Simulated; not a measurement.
## CaSi2 (R-3m) as a reference phase

A reference phase for chemical potentials: CaSi2 (R-3m).

Calculated with an electronic-structure code; plane-wave PAW DFT, PBEsol; relaxation of a reference phase for chemical potentials; PAW set soft_1.

## 1. The starting structure

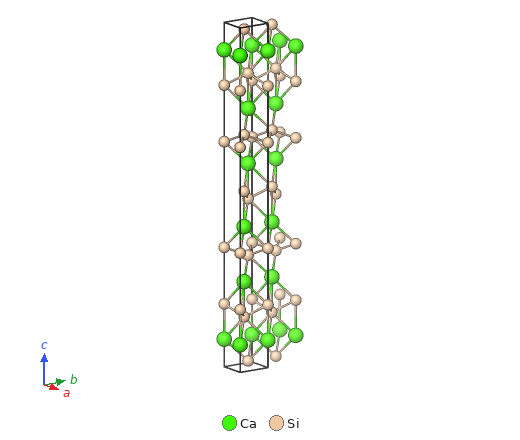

The cell as given, slightly off an axis (calcium green, silicon light orange). 1×2×1 cells are drawn. This picture shows the conventional cell, with its axes. Some periodic images of atoms are drawn too.

## 2. Reference phase

Cell and atoms are relaxed together, until forces and stress fall under their thresholds.

pbesol/input.yaml

```yaml
crystal:
  lattice:
    - [1.9348044, 1.1170598, 10.1159251]
    - [-1.9348044, 1.1170598, 10.1159251]
    - [0.0, -2.2341197, 10.1159251]
  atoms:
    - { symbol: Ca, position: [0.92008074, 0.92008074, 0.92008074] }
    - { symbol: Ca, position: [0.07991926, 0.07991926, 0.07991926] }
    - { symbol: Si, position: [0.65346771, 0.65346771, 0.65346771] }
    - { symbol: Si, position: [0.34653229, 0.34653229, 0.34653229] }
    - { symbol: Si, position: [0.18231615, 0.18231615, 0.18231615] }
    - { symbol: Si, position: [0.81768385, 0.81768385, 0.81768385] }
basis:
  ecutwfc: 420
  xc_grid: 2
hamiltonian:
  xc: pbesol
  pseudopotentials: { kind: paw, paw: { folder: soft_1 }, xc_functional: pbe }
kpoints:
  mp_grid: { grid: [12, 12, 12] }
scf:
  occupations: { method: fermi_dirac, width: 0.05 }
  max_iter: 150
output:
  forces: true
  stress: true
relax:
  f_tol: 0.01
  max_steps: 60
  cell: {}
checkpoint:
  write: "../pbesol.run"
  compress: false
  write_wavefunctions: false
  write_every: 100000
```

Command:

```
dft run input.yaml --threads 4 --pin off --max-ram 7536MiB --backend cpu --events-out ev --progress --plain --runs-dir out
```

Numbers of over 12 decimals in the logs are rounded to 6 here.

The log of the run:

```text
[... repeated set-up lines and file paths are left out, and long positions are rounded to six places ...]
basis.fft_grid_basis auto: the FFT boxes are laid along the combinations [[1, 0, -1], [0, 1, -1], [0, 0, 1]] of the cell's own vectors, 3.870, 3.870 and 10.360 Å long. The dense box has 27×27×72 points. [...]
Engine: dft, aarch64-unknown-linux-gnu
Pseudopotentials: kind: paw
Pseudopotential: Ca, paw, valence charge 10, recommended cutoff 420 eV (normal), soft_1/Ca.paw
Pseudopotential: Si, paw, valence charge 4, recommended cutoff 420 eV (normal), soft_1/Si.paw
Functional definition: PBEsol
  exchange = pbesol_x
  correlation = pbesol_c
Crystal: 6 atoms, lattice volume = 131.181 Å³
Basis set: ecut = 420 eV, 2601 PW (Γ), FFT grids on a1−a3, a2−a3, a3, exchange–correlation on 54×54×144 points (8 copies of the dense FFT grid, shifted against one another)
Bands: 24, of which v1, the nominal top of the filled ones, is band 18 counted from 1 (17 counted from 0)
Symmetry: 12 space group operations
Space group: R-3m (ITA 166), of the structure as read, at distance tolerance 5.1e-5 Å
k-points: 189 of 1728
Non-local potential: Ca, projectors of the file, l = 0: 3, l = 1: 2, l = 2: 2
Non-local potential: Si, projectors of the file, l = 0: 2, l = 1: 2, l = 2: 1
PAW form: soft (Blöchl's): semilocal exchange-correlation on the pseudo side does not see the compensation charge
PAW frozen core: Ca, regenerated for the run's functional, and the local potential with it (the file was generated under x = pbe(κ = 0.804, μ = 0.219515), c = pbe(β = 0.066725))
PAW frozen core: Si, regenerated for the run's functional, and the local potential with it (the file was generated under x = pbe(κ = 0.804, μ = 0.219515), c = pbe(β = 0.066725))
PAW one-centre angular grid: Ca, 110 points (default); XC on 64 Gauss nodes
PAW one-centre angular grid: Si, 110 points (default); XC on 64 Gauss nodes
Initial density: superposition of atomic densities (chi_scale 0.1, normalization cell, long waves kept (reshape's long-wave potential 0.06 eV rms))
Initial wavefunctions: pseudopotential atomic-orbital guess
Functional: x = pbesol(κ = 0.804, μ = 0.123457), c = pbesol(β = 0.046)
SCF iter   1: F=—  HF=-6076.690157 eV  |F-HF|=—  |Δ(HF+E_count)|=         —  Δρ=3.26e-2  dr2=2.27e0  ethr=3.10e-3  ⟨swp⟩=10.8  Hψ=30749  notcnv=0
preconditioner: auto → Kerker (q_TF=auto, 2.199 Å⁻¹)  [metal: Δε(μ)=0.025 eV  Ē_g=6.156 eV  σ=0.050 eV  W_gap=0.12  n_scr=30 (ndim 8)  ℏωp=14.5 eV  f_vac=0.000  D(μ)=0.99/eV (n_scr^D=2)]
SCF iter   2: F=—  HF=-6076.214598 eV  |F-HF|=—  |Δ(HF+E_count)|=   4.76e-1  Δρ=1.94e-2  dr2=7.91e-1  ethr=3.10e-3  ⟨swp⟩=3.8  Hψ=10312  notcnv=0  defer=37
SCF iter   3: F=—  HF=-6075.988739 eV  |F-HF|=—  |Δ(HF+E_count)|=   2.26e-1  Δρ=3.70e-3  dr2=4.59e-2  ethr=2.20e-3  ⟨swp⟩=3.7  Hψ=7955  notcnv=0  defer=36
SCF iter   4: F=—  HF=-6075.978766 eV  |F-HF|=—  |Δ(HF+E_count)|=   9.97e-3  Δρ=1.26e-3  dr2=6.44e-3  ethr=1.27e-4  ⟨swp⟩=3.2  Hψ=8639  notcnv=0  defer=66
SCF iter   5: F=—  HF=-6075.978410 eV  |F-HF|=—  |Δ(HF+E_count)|=   3.55e-4  Δρ=2.67e-4  dr2=9.41e-4  ethr=1.79e-5  ⟨swp⟩=2.1  Hψ=5462  notcnv=0  defer=64
SCF iter   6: F=—  HF=-6075.978294 eV  |F-HF|=—  |Δ(HF+E_count)|=   1.16e-4  Δρ=1.43e-4  dr2=1.72e-4  ethr=2.61e-6  ⟨swp⟩=1.9  Hψ=6110  notcnv=0  defer=64
SCF iter   7: F=—  HF=-6075.978266 eV  |F-HF|=—  |Δ(HF+E_count)|=   2.83e-5  Δρ=6.90e-5  dr2=1.89e-5  ethr=4.77e-7  ⟨swp⟩=2.6  Hψ=6483  notcnv=0  defer=64
SCF iter   8: F=—  HF=-6075.978270 eV  |F-HF|=—  |Δ(HF+E_count)|=   4.62e-6  Δρ=1.66e-5  dr2=4.95e-7  ethr=5.26e-8  ⟨swp⟩=2.0  Hψ=7498  notcnv=0  defer=65
SCF iter   9: F=-6075.978271 eV  HF=-6075.978271 eV  |F-HF|=2.48e-10  |Δ(HF+E_count)|=   2.02e-7  Δρ=3.50e-6  dr2=2.55e-8  ethr=2.78e-10  ⟨swp⟩=5.0  Hψ=15301  notcnv=0
SCF 1 converged in 9 iterations: F = -6075.978271 eV  dr2 = 2.55e-8
  greatest PAW one-centre occupation: 0.995 electrons in one spin orbital (limit 2), on the Ca atom at site 1 (counted from 0), in its partial waves of l = 0
relax step   1: F+E_penalty+E_count = -6075.97827068 eV  Δ(F+E_penalty+E_count) = +0.000e0 eV  max|allowed force component| = 1.070e-1 eV/Å  Δτ_max = 0.0000 Å  P = -1.508 GPa  Ω = 131.181 Å³  (9 SCF iters, dr2 threshold 1.00e-7 eV, accepted)
[... the SCF cycles and remarks between the steps are left out from here to the last step ...]
relax step   2: F+E_penalty+E_count = -6075.99665528 eV  Δ(F+E_penalty+E_count) = -1.838e-2 eV  max|allowed force component| = 8.857e-2 eV/Å  Δτ_max = 0.0228 Å  P = +0.343 GPa  Ω = 127.026 Å³  energy of the carried Pulay correction = +5.111e-5 eV  (5 SCF iters, dr2 threshold 6.00e-7 eV, accepted)
relax step   3: F+E_penalty+E_count = -6075.99903216 eV  Δ(F+E_penalty+E_count) = -2.377e-3 eV  max|allowed force component| = 2.882e-2 eV/Å  Δτ_max = 0.0068 Å  P = -0.065 GPa  Ω = 127.815 Å³  energy of the carried Pulay correction = +4.128e-5 eV  (6 SCF iters, dr2 threshold 5.02e-7 eV, accepted)
relax step   4: F+E_penalty+E_count = -6075.99914636 eV  Δ(F+E_penalty+E_count) = -1.142e-4 eV  max|allowed force component| = 1.929e-2 eV/Å  Δτ_max = 0.0021 Å  P = -0.044 GPa  Ω = 127.759 Å³  energy of the carried Pulay correction = +4.198e-5 eV  (5 SCF iters, dr2 threshold 5.19e-8 eV, accepted)
relax step   5: F+E_penalty+E_count = -6075.99920293 eV  Δ(F+E_penalty+E_count) = -5.658e-5 eV  max|allowed force component| = 6.758e-4 eV/Å  Δτ_max = 0.0022 Å  P = -0.003 GPa  Ω = 127.677 Å³  energy of the carried Pulay correction = +4.300e-5 eV  (5 SCF iters, dr2 threshold 2.32e-8 eV, accepted)
Initial wavefunctions: pseudopotential atomic-orbital guess (no wavefunctions were taken with the density)
iter 1 solved again at ethr=3.49e-7 eV; its pass at ethr=3.10e-3 eV (dr2=1.26e-4 eV) is discarded
SCF iter   1: F=—  HF=-6075.999150 eV  |F-HF|=—  |Δ(HF+E_count)|=         —  Δρ=7.05e-6  dr2=1.89e-8  ethr=3.49e-7  ⟨swp⟩=3.1  Hψ=41612  notcnv=0
eigensolver tolerance schedule: the retry pair's looser diagonalisation over-reported the residual by 6659.70 of it (diagonalisation noise at 3.00 of the residual, at the tolerance the schedule requests for it); [...]
SCF iter   2: F=—  HF=-6075.999158 eV  |F-HF|=—  |Δ(HF+E_count)|=   7.80e-6  Δρ=3.78e-6  dr2=6.50e-9  ethr=5.24e-11  ⟨swp⟩=3.3  Hψ=10524  notcnv=0
SCF iter   3: F=—  HF=-6075.999158 eV  |F-HF|=—  |Δ(HF+E_count)|=   2.75e-9  Δρ=5.62e-7  dr2=1.10e-9  ethr=1.81e-11  ⟨swp⟩=2.0  Hψ=7874  notcnv=0
SCF iter   4: F=—  HF=-6075.999158 eV  |F-HF|=—  |Δ(HF+E_count)|=  9.19e-11  Δρ=3.08e-7  dr2=4.15e-10  ethr=3.05e-12  ⟨swp⟩=1.0  Hψ=4536  notcnv=0
SCF iter   5: F=-6075.999158 eV  HF=-6075.999158 eV  |F-HF|=3.00e-11  |Δ(HF+E_count)|=  4.73e-11  Δρ=6.04e-8  dr2=3.37e-11  ethr=1.00e-12  ⟨swp⟩=3.0  Hψ=15818  notcnv=0
SCF 6 converged in 5 iterations: F = -6075.999158 eV  dr2 = 3.37e-11
relax step   6: F+E_penalty+E_count = -6075.99915797 eV  Δ(F+E_penalty+E_count) = +4.497e-5 eV  max|allowed force component| = 6.549e-4 eV/Å  Δτ_max = 0.0000 Å  P = -0.002 GPa  Ω = 127.677 Å³  stress off target by 4.01e-3 GPa  SCF on the basis re-selected at this cell (its energy is not comparable with the rows above)  (5 SCF iters)
basis re-selected at this cell: Δ(F+E_penalty+E_count) = +4.497e-5 eV, ΔP = +0.000 GPa vs the last step (what re-selecting the basis moved, of the pressure what is left beyond the Pulay correction that the steps carried, after the strain that the cell walked [...]
SCF converged after 5 iterations
Free energy (F): -6075.999158 eV
Harris-Foulkes:  -6075.999158 eV  (|F-HF|=3.00e-11)
Internal energy: -6075.991288 eV  (E = F + TS)
E sigma→0 (E₀):  -6075.995223 eV
Entropy (-TS):   -0.007870 eV (-1.312 meV/atom)
Fermi energy:    7.869110 eV
--- Per-component energies (eV) ---
  E_band       = -237.194301
  E_kinetic    = 672.401308
  E_local      = -1627.212396  (includes V_loc(G=0)·N_el)
  E_nonlocal   = 273.548655
  E_hartree    = 551.919521
  E_xc         = -478.275690
  E_vxc        = -509.092650  (∫ρ·V_xc dr)
  E_paw        = -3677.873454  (= ΣΔE_a)
  E_vpaw       = -150.678375  (= ΣTr[D̂ρ^β])
  E_aug_tail   = 0.000143  (compensation charges beyond the density's cutoff)
  E_ewald      = -1790.863206
  E_core_change = 0.363832  (= ΣΔE_core)
  E_smearing   = -0.007870  (= −TS)
  E_closure    = -0.000000  (closes the sum)
  Σ components = -6075.999158   (vs F -6075.999158, Δ=0.00e0)
--- Forces (eV/Å), atoms counted from 1 ---
  atom   1  Ca    -0.00000000     0.00000000    -0.00023049
  atom   2  Ca     0.00000000    -0.00000000     0.00023049
  atom   3  Si     0.00000000    -0.00000000     0.00063891
  atom   4  Si    -0.00000000     0.00000000    -0.00063891
  atom   5  Si     0.00000000     0.00000000    -0.00065485
  atom   6  Si    -0.00000000    -0.00000000     0.00065485
  max |Σ_I F_I| component: 4.63e-18 eV/Å
--- Stress (GPa, compression-positive) ---
       -0.001400       0.000000      -0.000000
        0.000000      -0.001400       0.000000
       -0.000000       0.000000      -0.004015
  P = ⅓ Tr σ = -0.0023 GPa (-0.023 kbar)
--- Relaxed structure (5 steps of the walk, 5 accepted, 1 SCFs on fresh bases) ---
  F+E_penalty+E_count = -6075.99915797 eV   max|allowed force component| = 6.549e-4 eV/Å   (the final SCF, on the basis selected at the relaxed cell)
  cell:  # Å, volume = 127.6771 Å³
    - [1.924822, 1.111297, 9.948122]
    - [-1.924822, 1.111297, 9.948122]
    - [0, -2.222593, 9.948122]
  atoms:
    - { symbol: Ca, position: [0.920281, 0.920281, 0.920281] }
    - { symbol: Ca, position: [0.079719, 0.079719, 0.079719] }
    - { symbol: Si, position: [0.653154, 0.653154, 0.653154] }
    - { symbol: Si, position: [0.346846, 0.346846, 0.346846] }
    - { symbol: Si, position: [0.182856, 0.182856, 0.182856] }
    - { symbol: Si, position: [0.817144, 0.817144, 0.817144] }
```

It took 44 s on 4 threads of Arm Neoverse V1, shared host; peak memory 0.75 GiB; 2.9 min of CPU time.

The steps of the relaxation:

| step | energy less that of the first step (eV) | largest force component (eV/Å) | pressure (GPa) | volume (Å³) |
| --- | --- | --- | --- | --- |
| 1 | 0.0000 | 0.1070 | -1.51 | 131.18 |
| 2 | -0.0184 | 0.0886 | 0.34 | 127.03 |
| 3 | -0.0208 | 0.0288 | -0.06 | 127.82 |
| 4 | -0.0209 | 0.0193 | -0.04 | 127.76 |
| 5 | -0.0209 | 0.0007 | 0.00 | 127.68 |
| 6* | -0.0209 | 0.0007 | 0.00 | 127.68 |

Relaxation steps marked * repeat the geometry before them on a plane-wave basis chosen anew for their cell, so energy and pressure can jump there.

The run keeps the 12 symmetry operations that it works with, so distortions that break them were not tested.

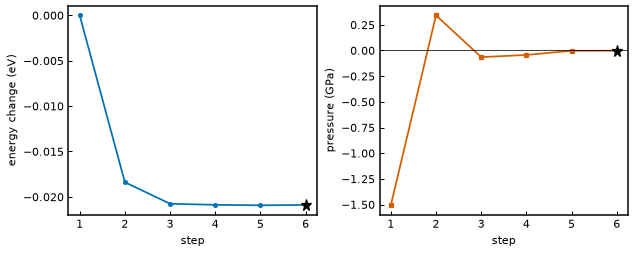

Energy and pressure along the relaxation. Stars mark steps on a basis chosen anew.

| conventional cell, symmetrised | before | after | change |
| --- | --- | --- | --- |
| a (Å) | 3.870 | 3.850 | -0.5 % |
| b (Å) | 3.870 | 3.850 | -0.5 % |
| c (Å) | 30.348 | 29.844 | -1.7 % |
| volume (Å³/atom) | 21.86 | 21.28 | -2.7 % |

The atoms that moved most (Å, as changes of fractional coordinates times the final cell):

```csv
atom,dx,dy,dz,length
Si5,0.000,0.000,0.016,0.016
Si6,0.000,0.000,-0.016,0.016
Si3,0.000,0.000,-0.009,0.009
Si4,0.000,0.000,0.009,0.009
Ca1,0.000,0.000,0.006,0.006
Ca2,0.000,0.000,-0.006,0.006
```

The relaxed structure:

```
Ca Si
1.0
     1.92482    1.11130    9.94812
    -1.92482    1.11130    9.94812
     0.00000   -2.22259    9.94812
Ca Si
2 4
Direct
  0.92028 0.92028 0.92028
  0.07972 0.07972 0.07972
  0.65315 0.65315 0.65315
  0.34685 0.34685 0.34685
  0.18286 0.18286 0.18286
  0.81714 0.81714 0.81714
```

Numbers from this step:

```yaml
energy_per_atom_on_the_program_s_zero: -1012.6659 eV
```

The relaxation ends with a largest force component of 6.5e-4 eV/Å and a pressure of 0.00 GPa.

## 3. Outcome

- formation energy from Ca (fcc) and Si (diamond): -0.426 eV/atom
- volume per atom, start and end: 21.86 and 21.28 Å³
- cell vectors at the end, lengths: 10.193, 10.193, 10.193 Å

What this shows: The cell shrank by 2.7 % in volume. First to last step the energy falls by 0.021 eV, across changes of basis; the largest move, 0.016 Å, is that of Si5 and 1 other atom alike. The energy per atom is on the program's own zero and has a meaning only in differences between runs alike.

[Logs are printed without paths, hosts, clocks, repeated set-up lines and the standing remarks that a program may print on its own settings, such as how far it seeks lower states.]

[Elemental Th, Pa, Ac and Ra were run at their measured lattice, without relaxation.]

[Hosts, paths, dates, database ids (printed as entryN), source tags and the programs' standing remarks are cut or masked in the printed files.]
